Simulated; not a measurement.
# The complex V_Al-V_O in Al2O3 (R-3c) at charge −1, part 2 of 2

One charge state (−1) of a complex in Al2O3 (R-3c), run in a cell of 80 host atoms with 1 Al and 1 O taken out.

Plane-wave PAW DFT, PBEsol; relaxation and single points of a defect supercell at fixed charge in a uniform background.

So far: Starting point; Geometry, PBEsol.

## (2) Geometry, PBEsol (continued)

Level of this step: plane-wave PAW DFT, PBEsol; relaxation of all atoms of a defect supercell at fixed charge in a uniform background.

The steps of the relaxation:

```
step  energy less that of the first step (eV)  largest force component (eV/Å)
   1                                   0.0000                          4.1058
   2                                  -2.2241                          2.8672
   3                                  -3.5269                          0.3171
   4                                  -3.5626                          0.1547
   5                                  -3.5677                          0.0843
   6                                  -3.5704                          0.0223
   7                                  -3.5706                          0.0188
```

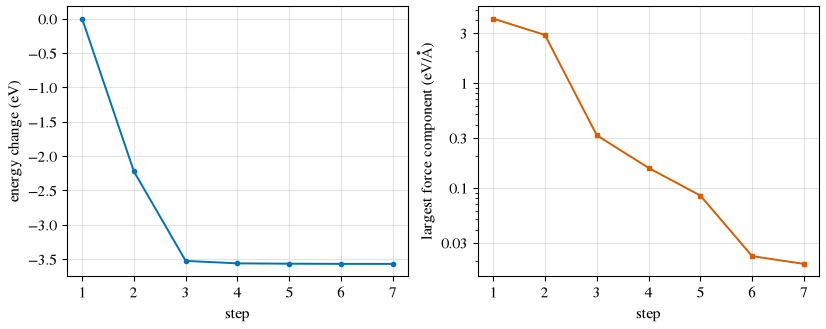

Energy and largest force along the relaxation.

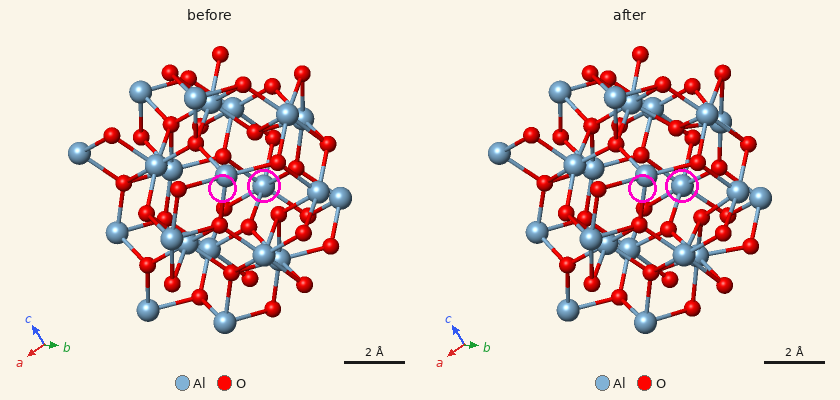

Before and after: the atoms that start within 5 Å of the centre. Al1, which moves most, is ringed if it is among them. A ring with no atom in it marks the empty centre.

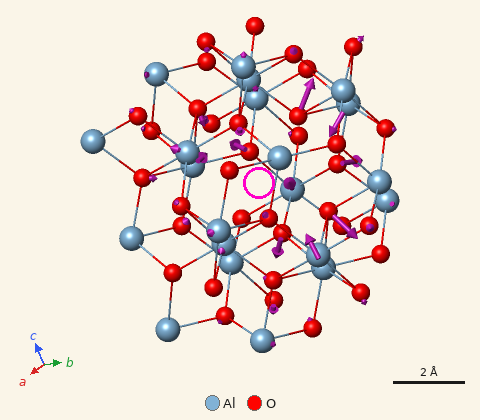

Displacements in the relaxation from the typed sites near the centre, exaggerated, the mean shift taken out; the longest in the cell stands for 0.20 Å. A ring marks the centre wherever it is empty.

The atoms that moved most (Å, from the sites as typed, ahead of the random displacement, the mean shift of all atoms taken out):

```
atom      dx      dy      dz  length
 Al1   0.002   0.000   0.201   0.201
 O25  -0.062   0.142   0.037   0.159
 O19  -0.103  -0.106   0.039   0.153
 O24  -0.091   0.003  -0.117   0.148
Al61   0.012  -0.128  -0.001   0.129
Al32   0.099   0.081  -0.002   0.128
 O17   0.053  -0.071  -0.084   0.122
 O46   0.053   0.061  -0.089   0.121
```

The largest force component ends at 0.0188 eV/Å, within the tolerance of 0.02 eV/Å. The energy fell by 3.57 eV, counted from the randomly displaced start.

Neighbours of the ideal centre at the end:

```csv
atom,distance (Å)
O17,2.234
Al51,2.241
O46,2.293
O25,2.385
O19,2.393
Al40,2.494
O15,2.702
Al52,2.747
```

## (3) Single point on the relaxed structure

This run also reports how far each state near the gap is spread, and the spin density at the nuclei.

Input file qm1_M2.point/input.yaml:

```yaml
crystal:
  checkpoint: "../qm1_M2.relax.run"
  host: checkpoint
total_charge: -1
basis:
  ecutwfc: 420
  xc_grid: 2
hamiltonian:
  xc: pbesol
kpoints:
  mp_grid: { grid: [1, 1, 1], shift: [0.25, 0.25, 0.25] }
magnetization:
  spin_polarized: true
  initial_magnetization: 2
  spin_locking: { lock_magnetization: hard }
scf:
  occupations: { method: fixed }
  max_iter: 60
output:
  forces: true
  eigenvalues: true
  charged_corrections:
    epsilon: [3.3, 3.3, 3.26]
    static_epsilon: [9.72, 9.72, 11.81]
    defect_position: [0.525524, 0.35206, 0.448988]
  eigenstates: { localisation: true }
  populations: true
  efg: {}
  band_densities: [{ bands: [v1, v1] }, { bands: [c1, c1] }]
  write_density: true
  write_potential: true
  volumetric_format: npy
  elf: true
checkpoint:
  read: "../qm1_M2.relax.run"
  write: "../qm1_M2.point.run"
  compress: false
  write_wavefunctions: false
  write_every: 100000
```

Run with:

```
$ dft run input.yaml --threads 4 --pin off --max-ram 6594MiB --backend cpu --events-out ev --progress --plain --runs-dir out
```

Numbers of over 12 decimals in the logs are rounded to 6 here.

The log of the run:

```text
[...]
crystal.checkpoint: the structure is that of <dir>, a `relax` run, at its step 7: its result, under pbesol at a charge of -1 e; 78 atoms read, 0 with a starting moment; crystal.structure_sha256 for this input is
[...]
Crystal: 78 atoms, lattice volume = 684.980 Å³
Basis set: ecut = 420 eV, 13367 PW (Γ), exchange–correlation on 144×144×144 points (8 copies of the dense FFT grid, shifted against one another)
Bands: 267, of which v1, the nominal top of the filled ones, is band 188 counted from 1 (187 counted from 0)
Symmetry: 1 space group operations
[...]
k-points: 1
[...]
Stability of the state it starts from, as read at its close in the collinear treatment: not read negative (Ritz values of 1 − χ₀K, real part plus size of imaginary part, from 1.1 to 1.3, by its mixing steps under no symmetry); [...]
Starting moments: Σ|m| = 2 μB on 78 of 78 sites; this step starts from the density that it was given
[...]
SCF iter   1: F=—  HF=-42724.527759 eV  |F-HF|=—  |Δ(HF+E_count)|=         —  Δρ=6.57e-7 (↑2.29e-7 ↓6.57e-7)  dr2=4.50e-9  dr2_m=5.99e-10  M=2.000 μB ∫|m|=2.089 μB  β_m=0.30  ethr=3.79e-12  ⟨swp⟩=4.0  Hψ=1263  notcnv=0
[...]
SCF iter   2: F=-42724.527759 eV  HF=-42724.527759 eV  |F-HF|=3.09e-9  |Δ(HF+E_count)|=    0.00e0  Δρ=5.95e-7 (↑1.74e-7 ↓5.95e-7)  dr2=4.22e-9  dr2_m=4.01e-10  M=2.000 μB ∫|m|=2.089 μB  ethr=1.20e-12  ⟨swp⟩=7.0  Hψ=2286  notcnv=0
SCF 1 converged in 2 iterations: F = -42724.527759 eV  dr2 = 4.22e-9
[...]
SCF converged after 2 iterations
[...]
Magnetization: 2.0000 μB (189.0000 up, 187.0000 down)
Absolute magnetization: 2.0942 μB (∫|ρ↑−ρ↓|, with the PAW one-centre terms)
[...]
Per-site moments (μB) at R_I (Å): [(-0.000269099, 0.764030), (0.000240976, 0.763899), (0.000317379, 0.766323), [... 75 left out ...]
Free energy (F): -42724.527759 eV
[...]
Internal energy: -42724.527759 eV  (E = F + TS)
E sigma→0 (E₀):  -42724.527759 eV
Fermi energy:    8.951101 (↑ 10.168238, ↓ 7.607226) eV
[...]
--- Forces (eV/Å), atoms counted from 1 ---
  atom   1  Al    -0.00369515    -0.00114755    -0.00498679
  atom   2  Al     0.00018466    -0.00171416     0.00393734
  [... 12 atoms left out ...]
  atom  15  O     -0.00397836    -0.00162784    -0.00113984
  [... 1 atom left out ...]
  atom  17  O     -0.00110144     0.00158406    -0.00099992
  [... 1 atom left out ...]
  atom  19  O     -0.00095853    -0.00130087     0.00801903
  [... 5 atoms left out ...]
  atom  25  O     -0.00178066    -0.00062200     0.00334480
  [... 14 atoms left out ...]
  atom  40  Al     0.00050981    -0.00318943    -0.00387087
  [... 5 atoms left out ...]
  atom  46  O     -0.00307181    -0.00032891    -0.00306841
  [... 1 atom left out ...]
  atom  48  O     -0.00254473     0.00194482     0.00006433
  [... 2 atoms left out ...]
  atom  51  Al     0.00229959     0.00481155     0.00731629
  atom  52  Al     0.00181613    -0.00226192    -0.00265065
  [... 2 atoms left out ...]
  atom  55  O     -0.00112541    -0.00130766     0.00451410
  [... 23 atoms left out ...]
  max |Σ_I F_I| component: 8.00e-6 eV/Å
--- PAW observables at the nuclei: V_zz in 10²¹ V/m², potentials from the cell's mean, atoms counted from 1 ---
  [... 28 lines on atoms farther from the defect left out ...]
  atom  15  O  V_zz =    -4.285084   η = 0.3586   by run symmetry: allowed
            electrostatic potential = -624.108561 V   contact ρ = 2141.259971 e/Å³   contact ρ_s (e/Å³): all electrons +0.369336, valence +0.395209
  [... 2 lines on atoms farther from the defect left out ...]
  atom  17  O  V_zz =    -4.051309   η = 0.8790   by run symmetry: allowed
[...]
atom  19  O  V_zz =    -3.624790   η = 0.9602   by run symmetry: allowed
[...]
atom  25  O  V_zz =    +3.999812   η = 0.9898   by run symmetry: allowed
[...]
atom  40  Al V_zz =    +1.568442   η = 0.4001   by run symmetry: allowed
[...]
atom  46  O  V_zz =    -3.302768   η = 0.7319   by run symmetry: allowed
[...]
atom  48  O  V_zz =    -3.266773   η = 0.6901   by run symmetry: allowed
[...]
atom  51  Al V_zz =    +2.206653   η = 0.6469   by run symmetry: allowed
[...]
atom  52  Al V_zz =    +1.145832   η = 0.2321   by run symmetry: allowed
[...]
atom  55  O  V_zz =    -3.535357   η = 0.6002   by run symmetry: allowed
[...]
F Makov-Payne    = n/a  (the rows are of the electrons' constant alone; dft place-levels tells what screens the charge)
[...]
--- Band table (eV) ---
[...]
--- Löwdin populations: 78 sites ---
  site symbol       q [e]    m [muB]
     0     Al      1.7417    -0.0023
     1     Al      1.7431     0.0009
  [... 12 atoms left out ...]
    14      O      6.7762     0.0262
  [... 1 atom left out ...]
    16      O      6.7950     0.0695
  [... 1 atom left out ...]
    18      O      6.6965     0.2849
  [... 5 atoms left out ...]
    24      O      6.6916     0.2949
  [... 14 atoms left out ...]
    39     Al      1.9014     0.3263
  [... 5 atoms left out ...]
    45      O      6.7962     0.0782
  [... 1 atom left out ...]
    47      O      6.7821     0.0139
  [... 2 atoms left out ...]
    50     Al      1.7806     0.1384
    51     Al      1.8395     0.1848
  [... 2 atoms left out ...]
    54      O      6.7796     0.0268
  [... 23 atoms left out ...]
  spilling = 0.008290 (of n_electrons = 376.000000)
--- Band densities, each state counted as filled ---
  window                                       electrons  max residual (eV)  cut levels
  bands: [v1, v1]                    1.000000 + 1.000000             1.7e-5           0
  bands: [c1, c1]                    1.000000 + 1.000000             1.3e-5           0
```

It took 23 s on 4 threads of Arm Neoverse V2, shared host; peak memory 2 GiB; 89 s of CPU time.

States next to the filling edge at the first k-point, on the run's own zero (eigenstates.tsv). The participation number counts the atoms that a state is spread over, of 78; bands count from 0.

| spin | band | energy (eV) | occupation | participation | largest share on | share |
| --- | --- | --- | --- | --- | --- | --- |
| down | 181 | 6.997 | 1.00 | 35.1 | O9 | 0.08 |
| down | 182 | 7.042 | 1.00 | 29.7 | O9 | 0.09 |
| down | 183 | 7.180 | 1.00 | 13.0 | O25 | 0.19 |
| down | 184 | 7.457 | 1.00 | 7.3 | O17 | 0.32 |
| down | 185 | 7.507 | 1.00 | 6.3 | O46 | 0.35 |
| down | 186 | 7.607 | 1.00 | 3.7 | O24 | 0.50 |
| down | 187 | 7.734 | 0.00 | 6.8 | O25 | 0.26 |
| down | 188 | 11.673 | 0.00 | 9.0 | Al40 | 0.24 |
| down | 189 | 13.808 | 0.00 | 72.5 | Al40 | 0.03 |
| down | 190 | 14.989 | 0.00 | 56.9 | Al51 | 0.06 |
| down | 191 | 15.345 | 0.00 | 12.7 | Al40 | 0.21 |
| up | 183 | 7.034 | 1.00 | 30.9 | O5 | 0.09 |
| up | 184 | 7.147 | 1.00 | 11.9 | O19 | 0.19 |
| up | 185 | 7.290 | 1.00 | 8.4 | O17 | 0.26 |
| up | 186 | 7.409 | 1.00 | 6.2 | O46 | 0.28 |
| up | 187 | 7.499 | 1.00 | 3.7 | O24 | 0.50 |
| up | 188 | 10.168 | 1.00 | 7.7 | Al40 | 0.28 |
| up | 189 | 13.691 | 0.00 | 74.9 | Al51 | 0.02 |
| up | 190 | 14.586 | 0.00 | 9.1 | Al40 | 0.22 |
| up | 191 | 14.841 | 0.00 | 23.9 | Al52 | 0.14 |
| up | 192 | 15.409 | 0.00 | 38.5 | Al51 | 0.09 |
| up | 193 | 16.028 | 0.00 | 40.0 | O78 | 0.07 |

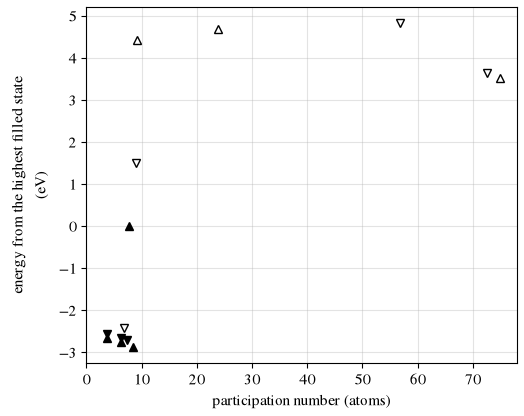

States next to the filling edge at the first k-point: energy against spread. Filled marks are occupied, open marks empty; triangles up and down are the spins.

Under PBEsol at one point at (¼, ¼, ¼), the highest filled state is spin up, spread over 8 of 78 atoms, and the lowest empty one, 2.43 eV below it, is spin down, spread over 7 of 78 atoms.

Valence electrons by atom (Löwdin), nearest atoms first, with the excess over far atoms of the same element, which can also hold differences between inequivalent host sites (the log counts sites from 0):

| atom | distance from the centre (Å) | electrons | excess |
| --- | --- | --- | --- |
| O17 | 2.23 | 6.795 | 0.013 |
| Al51 | 2.24 | 1.781 | 0.037 |
| O46 | 2.29 | 6.796 | 0.014 |
| O25 | 2.38 | 6.692 | -0.090 |
| O19 | 2.39 | 6.697 | -0.085 |
| Al40 | 2.49 | 1.901 | 0.158 |
| O15 | 2.70 | 6.776 | -0.006 |
| Al52 | 2.75 | 1.840 | 0.096 |

The largest moments in the atoms' spheres: O25 0.23, O19 0.22, O77 0.07, O46 0.06, O74 0.06, O17 0.05 μB.

Contact couplings A = (2/3) μ0 ge μB gN μN ρs / (2S h), for each element's most abundant magnetic isotope:

| atom | isotope | distance from the centre (Å) | contact spin density (e/Å³) | A (MHz) |
| --- | --- | --- | --- | --- |
| Al40 | 27Al | 2.49 | 2.17 | 187.5 |
| Al52 | 27Al | 2.75 | 0.746 | 64.4 |
| Al51 | 27Al | 2.24 | 0.476 | 41.1 |
| O56 | 17O | 3.48 | 0.618 | -27.8 |
| O78 | 17O | 3.29 | 0.559 | -25.1 |
| O15 | 17O | 2.70 | 0.369 | -16.6 |
| O45 | 17O | 3.59 | 0.265 | -11.9 |
| O25 | 17O | 2.38 | 0.248 | -11.2 |
| Al31 | 27Al | 4.40 | 0.123 | 10.6 |
| O63 | 17O | 2.94 | 0.227 | -10.2 |

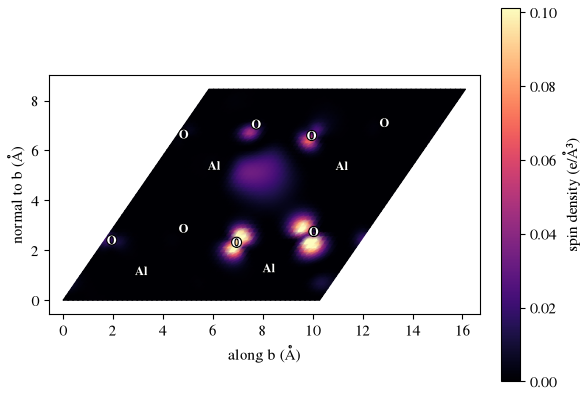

Spin density in the bc plane at fractional x = 0.526, through the centre, with atoms of O and Al within 0.45 Å of it.

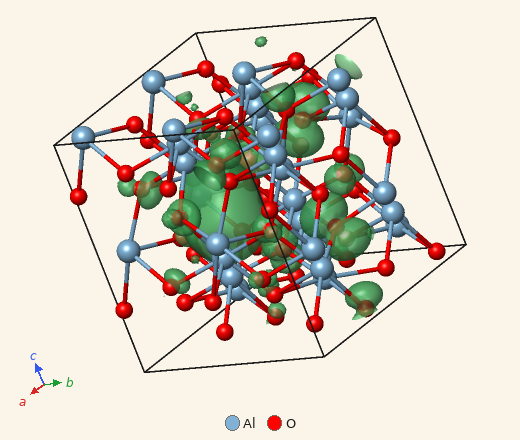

Surface of spin density = 0.021 e/Å³, which holds about 70 % of the integral of its size.

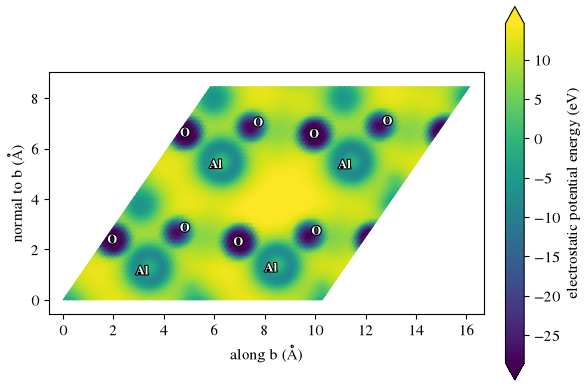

Electrostatic potential energy in the bc plane at fractional x = 0.526, through the centre, with atoms of O and Al within 0.45 Å of it. With pseudopotentials it is smooth inside the atoms' cores, unlike the true potential.

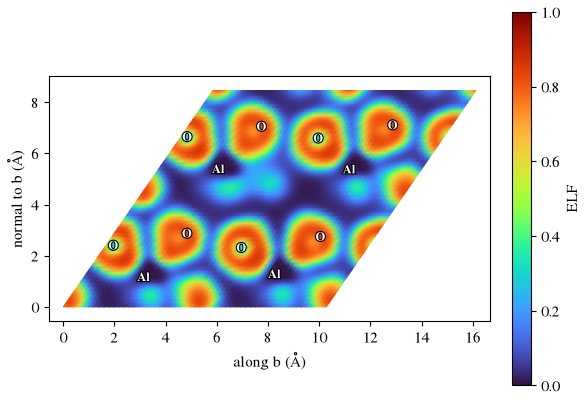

ELF in the bc plane at fractional x = 0.526, through the centre, with atoms of O and Al within 0.45 Å of it. It is the smooth field of the valence electrons, not physical close to the nuclei.

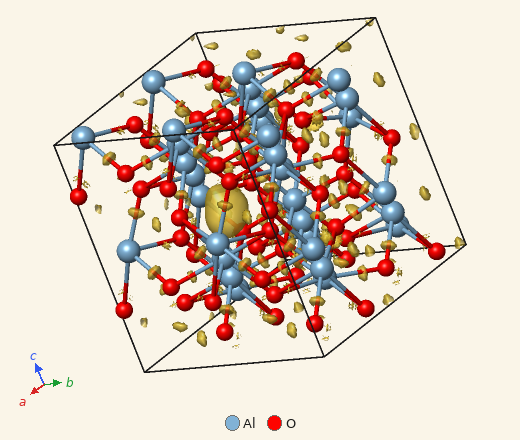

Surface of ELF = 0.85.

From the caveats of place-levels on the PBEsol run of this state at one point at (¼, ¼, ¼), each cut to its opening words:

- charge −1 (2 μB): how wide its charge is, is not read beside other atoms or cores, and a band state would take no correction
- charge −1 (2 μB): its displacements don't fall off away from the defect: farther atoms stand 0.018 Å off the host's places
- charge −1 (2 μB): its moments are held at its close (magnetization.spin_locking), by a field of 1.217 eV a Bohr magneton, and its energy and levels are of the state that this [...]

## (4) What came out

* charge: −1
* total moment: 2.00 μB, locked in the input
* energy over the lowest state of this charge, uncorrected: 2.86 eV
* energy gained in the first finished relaxation of this state as set up: 3.57 eV, from the randomly displaced start
* largest displacement from the ideal sites: 0.20 Å
* atoms nearest to the centre: O 2.23, Al 2.24, O 2.29, O 2.38, O 2.39, Al 2.49 Å
* correction by place-levels, image charge and alignment (PBEsol): 0.65 eV
* highest filled state at the first k-point: spin up, spread over 8 of 78 atoms
* lowest empty state at the first k-point: 2.43 eV below it, spin down, spread over 7 of 78 atoms
* largest contact hyperfine coupling: 188 MHz (27Al, Al40)

At charge −1 the cell relaxes by 3.57 eV from its start (a figure that depends in part on that start) in its first finished relaxation; after the last one (PBEsol) atoms stand up to 0.20 Å from the ideal sites; at the first k-point the highest filled state is spread over 8 of 78 atoms and the lowest empty one lies 2.43 eV below it. place-levels (PBEsol) holds charge −1 at 0 μB (lowest) and 2 μB (2.87 eV over the lowest), and puts (0/−1) at 0.96 eV and (−1/−2) at 4.20 eV above the valence top, with a gap of 6.03 eV. Another run of this charge, with another spin or start, lies 2.86 eV lower under PBEsol at one point at (¼, ¼, ¼), so this is not the ground state. The energy fell by 3.571 eV from the randomly displaced start; against the sites as typed, Al1 ends farthest off, by 0.20 Å, once the mean shift is taken out. What this leaves open: one k-point off the zone centre stands for the whole zone; PBEsol makes the gap too small and tends to spread out bound carriers.

[Logs are printed without paths, hosts, clocks, repeated set-up lines and the standing remarks that a program may print on its own settings, such as how far it seeks lower states.]

[Hosts, paths, dates, database ids (printed as entryN), source tags and the programs' standing remarks are cut or masked in the printed files.]

[A defect's name tells the site on which it was built; relaxed atoms can leave that site.]

[For some hosts the program warned that the k-mesh of the response run may be too coarse for force constants and the static dielectric constant; such warnings are not shown here.]
